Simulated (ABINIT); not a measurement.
**Ca2Si (Fm-3m): a self-consistent loop beyond G0W0, cycle by cycle**

How far does self-consistency move the gap of Ca2Si (Fm-3m)?

Method: LDA and many-body steps on it, plane waves, in ABINIT 10.8.3.

## 1. The structure

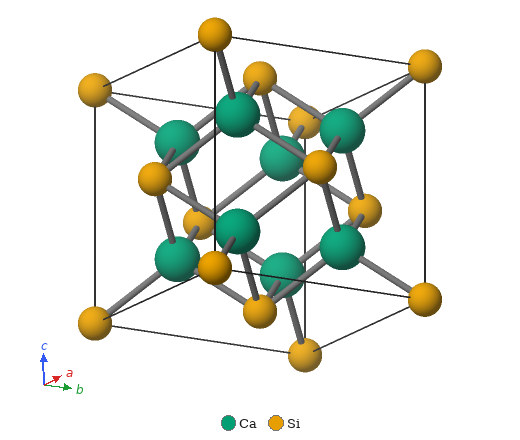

The starting structure, seen from a free direction (calcium teal, silicon orange). This picture shows the conventional cell, with its axes. Some periodic images of atoms are drawn too.

Coordinates:

```cif
data_structure
_symmetry_space_group_name_H-M 'P 1'
_symmetry_Int_Tables_number 1
_cell_length_a 5.0703
_cell_length_b 5.0703
_cell_length_c 5.0703
_cell_angle_alpha 60.000
_cell_angle_beta 60.000
_cell_angle_gamma 60.000
_cell_volume 92.17
loop_
_atom_site_label
_atom_site_type_symbol
_atom_site_fract_x
_atom_site_fract_y
_atom_site_fract_z
_atom_site_occupancy
Ca1 Ca 0.75000 0.75000 0.75000 1
Ca2 Ca 0.25000 0.25000 0.25000 1
Si3 Si 0.00000 0.00000 0.00000 1
```

The cell and positions are those that the Materials Project relaxed with its own functionals (PBE, PBE+U or r2SCAN), kept fixed.

## 2. Empty states on the mesh, 2×2×2 mesh, 53 bands

This step: ABINIT 10.8.3; DFT, LDA, plane waves, norm-conserving pseudopotentials.

The sums over transitions need many empty states on a uniform mesh; this step solves for them.

Input file run.abi:

```
acell 3*1.0 Angstrom
rprim 
  -0.000000000000 3.585232820000 3.585232820000
  3.585232820000 -0.000000000000 3.585232820000
  3.585232820000 3.585232820000 -0.000000000000
ntypat 2
znucl 20 14
natom 3
typat 1 1 2
xred 
  0.750000000000 0.750000000000 0.750000000000
  0.250000000000 0.250000000000 0.250000000000
  0.000000000000 0.000000000000 0.000000000000
pp_dirpath "pseudos"
pseudos "Ca.upf, Si.upf"
ecut 30
ngkpt 2 2 2
nshiftk 1
shiftk 0 0 0
kptopt 1
chksymbreak 0
iscf -2
irdden 1
istwfk *1
nband 53
nbdbuf 4
tolwfr 1e-09
nstep 60
prtvol 0
indata_prefix "in"
outdata_prefix "out"
tmpdata_prefix "tmp"
```

On the command line:

```sh
OMP_NUM_THREADS=1 mpirun -n 4 abinit run.abi > log
```

Numbers of over 12 decimals in the logs are rounded to 6 here.

What it wrote:

```text
.Version 10.8.3 of ABINIT. v10.8.2 released Aug 2026.

 Symmetries : space group Fm -3 m (#225); Bravais cF (face-center cubic)
[... echo of the input left out ...]
== DATASET  1 ==================================================================
-   mpi_nproc: 4, omp_nthreads: 1 (-1 if OMP is not activated)
-    --> not optimal distribution: autoparal keyword recommended in input file <--

--- !DatasetInfo
iteration_state: {dtset: 1, }
dimensions: {natom: 3, nkpt: 3, mband: 53, nsppol: 1, nspinor: 1, nspden: 1, mpw: 4910, }
cutoff_energies: {ecut:  30.0, pawecutdg:  -1.0, }
[...]
0.52763    0.75205    0.75205    0.75205    0.77576    0.77576    0.77576    0.80851
   0.80851    0.80851    0.86348    0.86348    0.99805    0.99805    1.03191    1.03191
   1.03191    1.05811    1.05811    1.05812    1.07441
 prteigrs : prtvol=0 or 1, do not print more k-points.

== END DATASET(S) ==============================================================
================================================================================

 -outvars: echo values of variables after computation  --------
            nband          53
             nkpt           3
          spgroup         225
 [... the other variables as echoed above ...]

 Calculation completed.
```

It took 9 s on 4 MPI ranks of Arm Neoverse V1, shared host; peak memory 0.28 GiB; 36 s of CPU time.

This step gave:

```
gap                                                           : 0.5089 eV
k of the valence top                                          : 0.5, 0.5, 0
k of the conduction bottom                                    : 0.5, 0.5, 0
least direct gap                                              : 0.5089 eV
k points computed                                             : 3
lowest point of the top converged band, above the valence top : 22.69 eV
```

On this mesh the gap is 0.509 eV.

The density comes from a self-consistent run that is not shown.

## 3. Screening, 2×2×2 mesh, 49 bands, screening to 87.1 eV

The RPA dielectric matrix is built and inverted for each q.

This step: RPA screening on LDA, plane waves, norm-conserving pseudopotentials.

Changes to run.abi since step 2:

```diff
@@ -21,10 +21,11 @@
 chksymbreak 0
-iscf -2
-irdden 1
 istwfk *1
-nband 53
-nbdbuf 4
-tolwfr 1e-09
-nstep 60
-prtvol 0
+occopt 1
+irdwfk 1
+optdriver 3
+nband 49
+ecuteps 3.2
+inclvkb 2
+awtr 1
+symchi 1
 indata_prefix "in"
```

What it wrote:

```text
.Version 10.8.3 of ABINIT. v10.8.2 released Aug 2026.

 Symmetries : space group Fm -3 m (#225); Bravais cF (face-center cubic)
[... echo of the input left out ...]
== DATASET  1 ==================================================================
-   mpi_nproc: 4, omp_nthreads: 1 (-1 if OMP is not activated)

--- !DatasetInfo
iteration_state: {dtset: 1, }
dimensions: {natom: 3, nkpt: 3, mband: 49, nsppol: 1, nspinor: 1, nspden: 1, mpw: 4910, }
cutoff_energies: {ecut:  30.0, pawecutdg:  -1.0, }
electrons: {nelect:   2.40000000E+01, charge:   0.00000000E+00, occopt:   1.00000000E+00, tsmear:   1.00000000E-02, }

 SCREENING: Calculation of the susceptibility and dielectric matrices

 Based on a program developped by R.W. Godby, V. Olevano, G. Onida, and L. Reining.
 Incorporated in ABINIT by V. Olevano, G.-M. Rignanese, and M. Torrent.
.Using double precision arithmetic ; gwpc =  8

[... cell and pseudopotentials left out ...]
--------------------------------------------------------------------------------

 ==== K-mesh for the wavefunctions ====
 Number of points in the irreducible wedge :     3
[... list of points left out ...]
 Together with 48 symmetry operations and time-reversal symmetry
 yields     8 points in the full Brillouin Zone.

 ==== Q-mesh for the screening function ====
 Number of points in the irreducible wedge :     3
[... list of points left out ...]
 Together with 48 symmetry operations and time-reversal symmetry
 yields     8 points in the full Brillouin Zone.

 setmesh: FFT mesh size selected  =    32x   32x   32
          total number of points  =        32768

 vcoul_init : cutoff-mode = AUXILIARY_FUNCTION
 q-points for optical limit:   1
     1)      0.000010    0.000020    0.000030

- screening: taking advantage of time-reversal symmetry
- Maximum band index for partially occupied states nbvw = 12
- Remaining bands to be divided among processors   nbcw = 37
- Number of bands treated by each node ~9

 Number of electrons calculated from density =   24.0000; Expected =   24.0000
 average of density, n =  0.038586
 r_s =    1.8358
 omega_plasma =   18.9484 [eV]

 calculating chi0 at frequencies [eV] :
  1    0.000000E+00    0.000000E+00
  2    0.000000E+00    1.894837E+01

--------------------------------------------------------------------------------
  q-point number  1        q = ( 0.000000, 0.000000, 0.000000) [r.l.u.]
--------------------------------------------------------------------------------
[... chi0 elements left out ...]
 For q-point:  0.000010 0.000020 0.000030
  dielectric constant =  68.2613
  dielectric constant without local fields =  90.5828

  Average fulfillment of the sum rule on Im[epsilon] for q-point    1 :     49.94  [%]
[... wings left out ...]
  q-point number  2        q = ( 0.500000, 0.000000, 0.000000) [r.l.u.]
--------------------------------------------------------------------------------
[... chi0 elements left out ...]
  Average fulfillment of the sum rule on Im[epsilon] for q-point    2 :     59.03  [%]

 [... 1 further q-points ...]
```

The job ended after 3.7 s (4 MPI ranks; peak memory 0.52 GiB).

Numbers from this step:

```
ε∞ with local fields, on this mesh, along the program's q direction : 68.26
the same without local fields                                       : 90.58
plasma frequency                                                    : 18.95 eV
plane waves in the screening matrix                                 : 169
```

Local fields lower ε∞ by 25 %. On a Γ-centred mesh this coarse the value itself is usually too large, while a short band sum pulls it down.

## 4. G0W0

The self-energy is evaluated for the states that the input lists, and the levels follow from it, in one-shot runs by the linearised quasiparticle equation.

This step: G0W0 on LDA, plane waves, norm-conserving pseudopotentials.

Changes to run.abi since step 3:

```diff
@@ -24,8 +24,17 @@
 irdwfk 1
-optdriver 3
+optdriver 4
 nband 49
+gwcalctyp 0
+ecutsigx 30
+symsigma 1
+nkptgw 2
+kptgw 
+  0.5000000000 0.5000000000 0.0000000000
+  0.0000000000 0.0000000000 0.0000000000
+bdgw 
+  11 14
+  10 15
 ecuteps 3.2
-inclvkb 2
-awtr 1
-symchi 1
+irdscr 1
+ppmodel 1
 indata_prefix "in"
```

What it wrote:

```text
.Version 10.8.3 of ABINIT. v10.8.2 released Aug 2026.

 Symmetries : space group Fm -3 m (#225); Bravais cF (face-center cubic)
[... echo of the input left out ...]
== DATASET  1 ==================================================================
-   mpi_nproc: 4, omp_nthreads: 1 (-1 if OMP is not activated)

--- !DatasetInfo
iteration_state: {dtset: 1, }
dimensions: {natom: 3, nkpt: 3, mband: 49, nsppol: 1, nspinor: 1, nspden: 1, mpw: 4910, }
cutoff_energies: {ecut:  30.0, pawecutdg:  -1.0, }
electrons: {nelect:   2.40000000E+01, charge:   0.00000000E+00, occopt:   1.00000000E+00, tsmear:   1.00000000E-02, }

 SIGMA: Calculation of the GW corrections

 Based on a program developped by R.W. Godby, V. Olevano, G. Onida, and L. Reining.
 Incorporated in ABINIT by V. Olevano, G.-M. Rignanese, and M. Torrent.
.Using double precision arithmetic ; gwpc =  8

[... cell and pseudopotentials left out ...]
--------------------------------------------------------------------------------

 ==== K-mesh for the wavefunctions ====
 Number of points in the irreducible wedge :     3
[... list of points left out ...]
 Together with 48 symmetry operations and time-reversal symmetry
 yields     8 points in the full Brillouin Zone.

 ==== Q-mesh for screening function ====
 Number of points in the irreducible wedge :     3
[... list of points left out ...]
 Together with 48 symmetry operations and time-reversal symmetry
 yields     8 points in the full Brillouin Zone.

 vcoul_init : cutoff-mode = AUXILIARY_FUNCTION
 q-points for optical limit:   1
     1)      0.000010    0.000020    0.000030
 setmesh: FFT mesh size selected  =    48x   48x   48
          total number of points  =       110592

 Number of electrons calculated from density =   24.0000; Expected =   24.0000
 average of density, n =  0.038586
 r_s =    1.8358
 omega_plasma =   18.9484 [eV]

 === KS Band Gaps ===
  >>>> For spin  1
   Minimum direct gap =   0.5088 [eV], located at k-point      :   0.5000  0.5000  0.0000
   Fundamental gap    =   0.5088 [eV], Top of valence bands at :   0.5000  0.5000  0.0000
                                       Bottom of conduction at :   0.5000  0.5000  0.0000
 SIGMA fundamental parameters:
 PLASMON POLE MODEL  1
 number of plane-waves for SigmaX                 4909
 number of plane-waves for SigmaC and W            169
 number of plane-waves for wavefunctions          4909
 number of bands                                    49
 number of independent spin polarizations            1
 number of spinorial components                      1
 number of k-points in IBZ                           3
 number of q-points in IBZ                           3
 number of symmetry operations                      48
 number of k-points in BZ                            8
 number of q-points in BZ                            8
 number of frequencies for dSigma/dE                 9
 frequency step for dSigma/dE [eV]                0.25
 number of omega for Sigma on real axis              0
 max omega for Sigma on real axis  [eV]           0.00
 zcut for avoiding poles [eV]                     0.10

 EPSILON^-1 parameters (SCR file):
 dimension of the eps^-1 matrix on file            169
 dimension of the eps^-1 matrix used               169
 number of plane-waves for wavefunctions          4909
 number of bands                                    49
 number of q-points in IBZ                           3
 number of frequencies                               2
 number of real frequencies                          1
 number of imag frequencies                          1

 matrix elements of self-energy operator (all in [eV])

 Perturbative Calculation

--- !SelfEnergy_ee
iteration_state: {dtset: 1, }
kpoint     : [   0.500,    0.500,    0.000, ]
spin       : 1
KS_gap     :    0.509
QP_gap     :    1.032
Delta_QP_KS:    0.523
data: !SigmaeeData |
     Band     E0 <VxcDFT>   SigX SigC(E0)      Z dSigC/dE  Sig(E)    E-E0       E
       11   3.544  -9.945 -11.419   1.689   0.754  -0.326  -9.783   0.162   3.706
       12   3.544  -9.945 -11.419   1.689   0.754  -0.326  -9.783   0.162   3.706
       13   4.053  -8.148  -3.922  -3.343   0.776  -0.289  -7.463   0.685   4.738
       14   5.109 -10.552  -5.178  -3.749   0.766  -0.305  -9.307   1.245   6.354

--- !SelfEnergy_ee
iteration_state: {dtset: 1, }
kpoint     : [   0.000,    0.000,    0.000, ]
spin       : 1
KS_gap     :    2.037
QP_gap     :    2.133
Delta_QP_KS:    0.097
data: !SigmaeeData |
     Band     E0 <VxcDFT>   SigX SigC(E0)      Z dSigC/dE  Sig(E)    E-E0       E
       10   3.150 -10.302 -11.207   1.483   0.753  -0.328  -9.866   0.435   3.586
       11   3.150 -10.302 -11.207   1.483   0.753  -0.328  -9.866   0.435   3.586
       12   3.150 -10.302 -11.207   1.483   0.753  -0.328  -9.866   0.435   3.586
       13   5.187  -8.012  -3.754  -3.568   0.771  -0.297  -7.480   0.532   5.719
       14   5.307 -11.657  -5.687  -3.958   0.761  -0.314 -10.125   1.532   6.839
       15   5.307 -11.657  -5.687  -3.958   0.761  -0.314 -10.125   1.532   6.839

== END DATASET(S) ==============================================================
================================================================================

 -outvars: echo values of variables after computation  --------
           etotal      0.0000000000E+00
            nband          49
             nkpt           3
          spgroup         225
 [... the other variables as echoed above ...]

 Calculation completed.
```

The job ended after 3.7 s (4 MPI ranks; peak memory 0.58 GiB; 15 s of CPU time).

This step gave:

```
G0W0 gap on the points computed              : 1.032 eV
starting gap on the mesh                     : 0.5089 eV
k of the valence top                         : 0.5, 0.5, 0
k of the conduction bottom                   : 0.5, 0.5, 0
Z at the valence top                         : 0.754
Z at the conduction bottom                   : 0.776
least direct G0W0 gap on the computed points : 1.032 eV
```

The gap on the mesh goes from 0.51 eV to 1.03 eV, a correction of +0.52 eV.

## 5. QSGW, cycle 1

This step: QSGW on LDA, plane waves, norm-conserving pseudopotentials.

Changes to run.abi since step 4:

```diff
@@ -26,12 +26,14 @@
 nband 49
-gwcalctyp 0
+gwcalctyp 28
 ecutsigx 30
-symsigma 1
-nkptgw 2
+symsigma 0
+nkptgw 3
 kptgw 
+  0.0000000000 0.0000000000 0.0000000000
+  0.5000000000 0.0000000000 0.0000000000
   0.5000000000 0.5000000000 0.0000000000
-  0.0000000000 0.0000000000 0.0000000000
 bdgw 
-  11 14
-  10 15
+  9 21
+  9 21
+  9 21
 ecuteps 3.2
@@ -39,2 +41,3 @@
 ppmodel 1
+rhoqpmix 0.3
 indata_prefix "in"
```

What it wrote:

```text
.Version 10.8.3 of ABINIT. v10.8.2 released Aug 2026.

 Symmetries : space group Fm -3 m (#225); Bravais cF (face-center cubic)
[... echo of the input left out ...]
== DATASET  1 ==================================================================
-   mpi_nproc: 4, omp_nthreads: 1 (-1 if OMP is not activated)

--- !DatasetInfo
iteration_state: {dtset: 1, }
dimensions: {natom: 3, nkpt: 3, mband: 49, nsppol: 1, nspinor: 1, nspden: 1, mpw: 4910, }
cutoff_energies: {ecut:  30.0, pawecutdg:  -1.0, }
electrons: {nelect:   2.40000000E+01, charge:   0.00000000E+00, occopt:   1.00000000E+00, tsmear:   1.00000000E-02, }

 SIGMA: Calculation of the GW corrections

 Based on a program developped by R.W. Godby, V. Olevano, G. Onida, and L. Reining.
 Incorporated in ABINIT by V. Olevano, G.-M. Rignanese, and M. Torrent.
.Using double precision arithmetic ; gwpc =  8

[... cell and pseudopotentials left out ...]
--------------------------------------------------------------------------------

 ==== K-mesh for the wavefunctions ====
 Number of points in the irreducible wedge :     3
[... list of points left out ...]
 Together with 48 symmetry operations and time-reversal symmetry
 yields     8 points in the full Brillouin Zone.

 ==== Q-mesh for screening function ====
 Number of points in the irreducible wedge :     3
[... list of points left out ...]
 Together with 48 symmetry operations and time-reversal symmetry
 yields     8 points in the full Brillouin Zone.

 vcoul_init : cutoff-mode = AUXILIARY_FUNCTION
 q-points for optical limit:   1
     1)      0.000010    0.000020    0.000030
 setmesh: FFT mesh size selected  =    48x   48x   48
          total number of points  =       110592

 Number of electrons calculated from density =   24.0000; Expected =   24.0000
[...]
--- !SelfEnergy_ee
iteration_state: {dtset: 1, }
kpoint     : [   0.500,    0.000,    0.000, ]
spin       : 1
KS_gap     :    2.418
QP_gap     :    3.592
Delta_QP_KS:    1.174
data: !SigmaeeData |
     Band     E_DFT   <VxcDFT>   E(N-1)  <Hhartree>   SigX  SigC[E(N-1)]    Z     dSigC/dE  Sig[E(N)]  DeltaE  E(N)_pert E(N)_diago
[...]
--- !SelfEnergy_ee
iteration_state: {dtset: 1, }
kpoint     : [   0.500,    0.500,    0.000, ]
spin       : 1
KS_gap     :    0.509
QP_gap     :    1.178
Delta_QP_KS:    0.670
data: !SigmaeeData |
     Band     E_DFT   <VxcDFT>   E(N-1)  <Hhartree>   SigX  SigC[E(N-1)]    Z     dSigC/dE  Sig[E(N)]  DeltaE  E(N)_pert E(N)_diago
[...]
20     8.864   -16.187     8.864    25.052    -8.119    -4.890     1.000     0.000   -13.009     3.179    12.043    12.043
       21     9.228   -15.350     9.228    24.579    -7.581    -4.927     1.000     0.000   -12.509     2.842    12.070    12.086

 New Fermi energy :        1.633192E-01 Ha ,    4.444141E+00 eV

 === QP Band Gaps ===
  >>>> For spin  1
   Minimum direct gap =   1.2133 [eV], located at k-point      :   0.5000  0.5000  0.0000
   Fundamental gap    =   0.9916 [eV], Top of valence bands at :   0.5000  0.0000  0.0000
                                       Bottom of conduction at :   0.5000  0.5000  0.0000

 writing QP data on file : out_QPS

 Convergence of QP corrections
 >>>>> For spin  1 <<<<<
.  kptgw no:  1; Maximum DeltaE = (   0.000   0.000) for band index:  8
.  kptgw no:  2; Maximum DeltaE = (   1.652   0.001) for band index: 13
.  kptgw no:  3; Maximum DeltaE = (   0.213   0.000) for band index: 12

== END DATASET(S) ==============================================================
================================================================================

 -outvars: echo values of variables after computation  --------
           etotal      0.0000000000E+00
            nband          49
             nkpt           3
          spgroup         225
 [... the other variables as echoed above ...]

 Calculation completed.
```

Elapsed: 7.5 s, on 4 MPI ranks; peak memory 0.88 GiB.

This step gave:

| Property | Result |
| --- | --- |
| quasiparticle gap on the points computed | 0.9920 eV |
| gap of the density functional on the mesh | 0.5089 eV |
| k of the valence top | 0.5, 0, 0 |
| k of the conduction bottom | 0.5, 0.5, 0 |
| Z at the valence top | 1 |
| Z at the conduction bottom | 1 |
| least direct quasiparticle gap on the computed points | 1.213 eV |

Against G0W0 in ABINIT (2×2×2 mesh, 49 bands, screening to 87.1 eV, Godby-Needs plasmon pole), the gap moves by −0.040 eV.

(Continued in part 2 of 3.)

[Paths, hosts, dates, memory and timing lines, banners, echoed tables and standing remarks are left out of the program output.]

[Logs are printed without paths, hosts, clocks, repeated set-up lines and the standing remarks that a program may print on its own settings, such as how far it seeks lower states.]

[Runs of the session that timed out or met a known fault of the program may be left out.]

[Hosts, paths, dates, database ids (printed as entryN), source tags and the programs' standing remarks are cut or masked in the printed files.]

[G0W0 gaps are taken among the corrected bands and points alone; a level outside them can change the order at an edge.]

[Where the unnamed code stands beside ABINIT at settings called matched, ABINIT's density can come from a denser mesh and the files from another edition; pairs whose starting gaps differed by over 0.03 eV were left out, so agreement reads better than it is.]
